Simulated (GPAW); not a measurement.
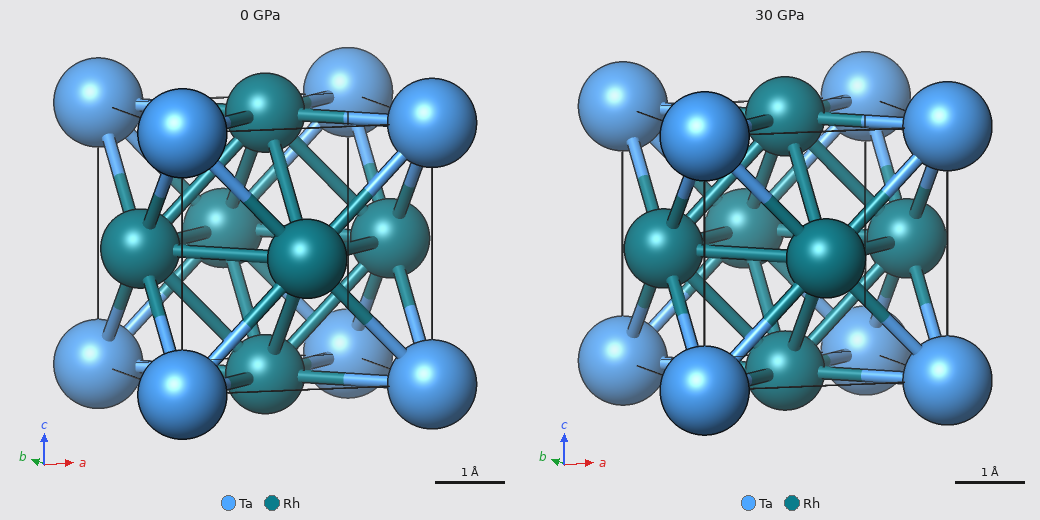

TaRh₃, Cu₃Au (L1₂) type, space group Pm-3m (No. 221), relaxed (cell and atoms) under a series of hydrostatic pressures; the conventional cell is drawn at the lowest and the highest, to one scale (sticks follow a distance rule). The start was a structure as deposited in the Crystallography Open Database.

Alike in all runs: GPAW 26.7.0; functional PBEsol; potentials PAW data sets generated in the run's folder for this functional; cutoff 600 eV; k mesh 6 × 6 × 6 on the run's cell of 4 atoms; occupations fermi-dirac, width 0.05 eV; no spin polarisation; no spin-orbit coupling.

```tsv
pressure (GPa)	volume (Å³/atom)	a (Å)
0.0	14.315	3.854
2.0	?	?
5.1	14.074	3.833
10.0	13.866	3.814
19.9	13.487	3.779
29.8	13.160	3.748
```

> What equation of state do the given rows imply, and what volume does it predict for the missing row?

The fit gives V0 = 14.32 Å³/atom, B0 = 290 GPa and B0′ = 4.8, which puts the volume at 2.0 GPa at 14.22 Å³/atom. The run gave volume 14.217 Å³/atom; a 3.846 Å.

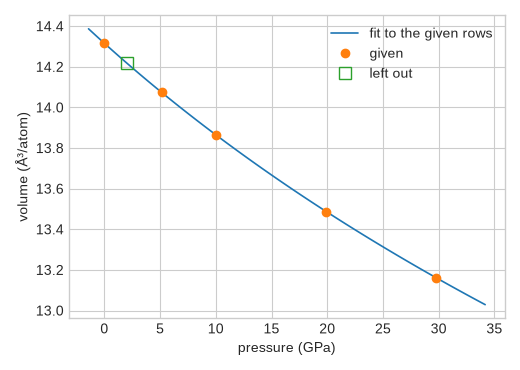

Volume against pressure, with the fit. The structure was kept in its own symmetry, so a change to another phase within this range wouldn't be seen.

Caveat: the real-space grid changes only in steps as the cell moves; spin-orbit coupling is left out, which matters for Ta, if less for volumes and forces than for levels.

Time and hardware: 6 timed runs behind this (PBEsol cell relaxation; inputs of 4 atoms) took 1.7 to 2.5 min of wall time each (median 2.1 min), on one thread of Arm Neoverse V2. The hosts were shared, so the times are rough.
